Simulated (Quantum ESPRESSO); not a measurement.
## LiF (Griceite): from Born charge to LO-TO splitting

How high does the longitudinal optical mode of LiF (Griceite) lie, given the transverse one, the Born charge and ε∞?

Calculated with Quantum ESPRESSO 7.5; DFT LDA, scalar-relativistic, plane waves, PseudoDojo norm-conserving pseudopotentials.

## (1) Set-up

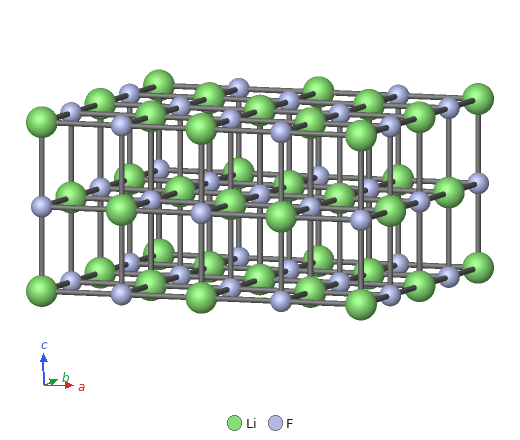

The cell as given, slightly off an axis (lithium green, fluorine light blue). 2×2×1 cells are drawn. This picture shows the conventional cell, with its axes. Some periodic images of atoms are drawn too.

This is the cell after its relaxation at this level of theory, not the database cell from which that began.

## (2) What the response run gave

A linear-response run on the relaxed cell, with the response to an electric field; only its zone-centre results are used. Cutoff 84 Ry, k mesh 8×8×8.

Log:

```text
[banners, grids, parts of the stress and lines that vanish by symmetry left out]
Program PHONON v.7.5
     Reading xml data from directory:

[...]
Exchange-correlation= PW
                           (   1   4   0   0   0   0   0)
[...]
kinetic-energy cut-off    =      84.0000  Ry
     charge density cut-off    =     336.0000  Ry
     convergence threshold     =      1.0E-18
[...]
Exchange-correlation= PW
                           (   1   4   0   0   0   0   0)
[...]
q = (   0.0000000   0.0000000   0.0000000 )
     49 Sym.Ops. (with q -> -q+G )
     G cutoff =  231.7291  (  10417 G-vectors)     FFT grid: ( 32, 32, 32)
     number of k points=    29
[...]
Mode symmetry, O_h (m-3m)  point group:
[...]
Dielectric constant
[...]
End of electric fields calculation
          Dielectric constant in cartesian axis
          (       2.113504055       0.000000000      -0.000000000 )
          (       0.000000000       2.113504055       0.000000000 )
          (       0.000000000       0.000000000       2.113504055 )
          Effective charges (d Force / dE) in cartesian axis without acoustic sum rule applied (asr)
           atom    1  Li    Mean Z*:        1.04182
      Ex  (        1.04182        0.00000       -0.00000 )
      Ey  (        0.00000        1.04182       -0.00000 )
      Ez  (        0.00000       -0.00000        1.04182 )
           atom    2  F     Mean Z*:       -1.04144
      Ex  (       -1.04144        0.00000       -0.00000 )
      Ey  (        0.00000       -1.04144        0.00000 )
      Ez  (       -0.00000        0.00000       -1.04144 )
          Effective charges Sum: Mean:        0.00038
[...]
Effective charges (d Force / dE) in cartesian axis with asr applied:
           atom    1  Li    Mean Z*:        1.04163
[...]
atom    2  F     Mean Z*:       -1.04163
[...]
Representation #   1 modes #   1   2   3
[...]
End of self-consistent calculation
     Convergence has been achieved
     Representation #   2 modes #   4   5   6
[...]
End of self-consistent calculation
     Convergence has been achieved
[...]
Dielectric constant in cartesian axis
          (       2.113504055       0.000000000      -0.000000000 )
          (       0.000000000       2.113504055       0.000000000 )
          (       0.000000000       0.000000000       2.113504055 )
          Effective charges (d Force / dE) in cartesian axis without acoustic sum rule applied (asr)
           atom    1  Li    Mean Z*:        1.04182
      Ex  (        1.04182        0.00000       -0.00000 )
      Ey  (        0.00000        1.04182       -0.00000 )
      Ez  (        0.00000       -0.00000        1.04182 )
           atom    2  F     Mean Z*:       -1.04144
      Ex  (       -1.04144        0.00000       -0.00000 )
      Ey  (        0.00000       -1.04144        0.00000 )
      Ez  (       -0.00000        0.00000       -1.04144 )
          Effective charges Sum: Mean:        0.00038
[...]
Effective charges (d Force / dE) in cartesian axis with asr applied:
           atom    1  Li    Mean Z*:        1.04163
[...]
atom    2  F     Mean Z*:       -1.04163
[...]
q = (    0.000000000   0.000000000   0.000000000 )
[...]
freq (    1) =       0.099490 [THz] =       3.318617 [cm-1]
     freq (    2) =       0.099490 [THz] =       3.318617 [cm-1]
     freq (    3) =       0.099490 [THz] =       3.318617 [cm-1]
     freq (    4) =      10.278650 [THz] =     342.858854 [cm-1]
     freq (    5) =      10.278650 [THz] =     342.858854 [cm-1]
     freq (    6) =      10.278650 [THz] =     342.858854 [cm-1]
[...]
Mode symmetry, O_h (m-3m)  point group:
     freq (   1-   3) =          3.3  [cm-1]   --> T_1u G_15  G_4- I
     freq (   4-   6) =        342.9  [cm-1]   --> T_1u G_15  G_4- I

   JOB DONE.
```

```csv
quantity,value
cell volume Ω (Å³),14.886
mass of Li (u),6.940
mass of F (u),18.998
"Born charge of Li, raw (e)",1.042
"Born charge of F, raw (e)",-1.041
ε∞,2.114
ω(TO) after the sum rule (cm⁻¹),342.9
```

## (3) The calculation

The charges must sum to zero over the cell; taking off their mean, 0.000 e, leaves Z* = 1.042 e on Li. In the polar mode Li moves against F, so the reduced mass is μ = 6.94 × 19.00 / 25.94 = 5.083 u.

A longitudinal wave builds up a field that adds to the restoring force: ω(LO)² = ω(TO)² + 4π Z*² / (μ Ω ε∞), in Hartree atomic units. With μ = 9266 electron masses and Ω = 100.46 bohr³ the second term is 6.9299e-06 Ha², or 333809 cm⁻² (1 Ha = 219474.6 cm⁻¹).

So ω(LO) = √(117553 + 333809) = 671.8 cm⁻¹, and by the Lyddane-Sachs-Teller relation ε₀ = ε∞ (ω(LO)/ω(TO))² = 8.12.

## (4) Check against the program

The analysis program adds the same non-analytic term to the full matrix, here for q along (1 0 0).

Log:

```text
[banner, memory and clock lines left out]
Program DYNMAT v.7.5

     Reading Dynamical Matrix from file g.dyn
     ...Force constants read
     ...epsilon and Z* read

     Polarizability (A^3 units)
     multiply by 0.729305 for Clausius-Mossotti correction
         1.319083    0.000000    0.000000
         0.000000    1.319083    0.000000
        -0.000000    0.000000    1.319083

     IR activities are in (D/A)^2/amu units

# mode   [cm-1]    [THz]      IR
    1     -0.00   -0.0000    0.0000
    2      0.00    0.0000    0.0000
    3      0.00    0.0000    0.0000
    4    342.86   10.2785    4.9245
    5    342.86   10.2785    4.9245
    6    671.85   20.1414    4.9245
```

ε₀ comes from the program's run without a direction of q.

```csv
quantity,by hand,program
ω(LO) (cm⁻¹),671.8,671.9
ε₀,8.12,8.12
```

## (5) Outcome

| Quantity | Value |
| --- | --- |
| TO mode | 342.9 cm⁻¹ |
| LO mode | 671.9 cm⁻¹ |
| static dielectric constant | 8.116 |

In words: The LO mode of LiF (Griceite) lies at 672 cm⁻¹, 329 cm⁻¹ above the TO mode; the formula meets the program within 0.1 cm⁻¹, as it must for a cubic crystal with one polar mode. ω(LO)² − ω(TO)² goes with Z*²/ε∞: an error of 5 % in ε∞ would move the LO mode by 11.9 cm⁻¹, and semilocal functionals tend to overestimate ε∞. These are harmonic values at zero temperature, at the volume of this functional, for the structure held cubic; stability elsewhere in the zone is no part of this calculation.

Wall times in the study that this comes from, which may hold more runs than are used here (LDA, LiF, 2 atoms, k-mesh 8×8×8, cutoff 84 Ry), on shared hosts:

| program | run | hardware | runs | wall time |
| --- | --- | --- | --- | --- |
| Quantum ESPRESSO's pw.x | SCF | 4 MPI ranks of Intel Xeon at 2.50GHz (Skylake/Cascade Lake) | 1 | 7 s |
| Quantum ESPRESSO's ph.x | phonons by linear response | 4 MPI ranks of Intel Xeon at 2.50GHz (Skylake/Cascade Lake) | 1 | 67 s |
| Quantum ESPRESSO's dynmat.x | zone-centre modes, IR and Raman | 1 thread of Intel Xeon at 2.50GHz (Skylake/Cascade Lake) | 2 | 0.84 to 1.3 s each |

Each time is that of one step. Some steps read the files of earlier runs, which need not all be listed here.

[Host names and launcher messages were left out of these logs when they were recorded.]

[Logs are printed without paths, hosts, clocks, repeated set-up lines and the standing remarks that a program may print on its own settings, such as how far it seeks lower states.]

[Hosts, paths, dates, database ids (printed as entryN), source tags and the programs' standing remarks are cut or masked in the printed files.]
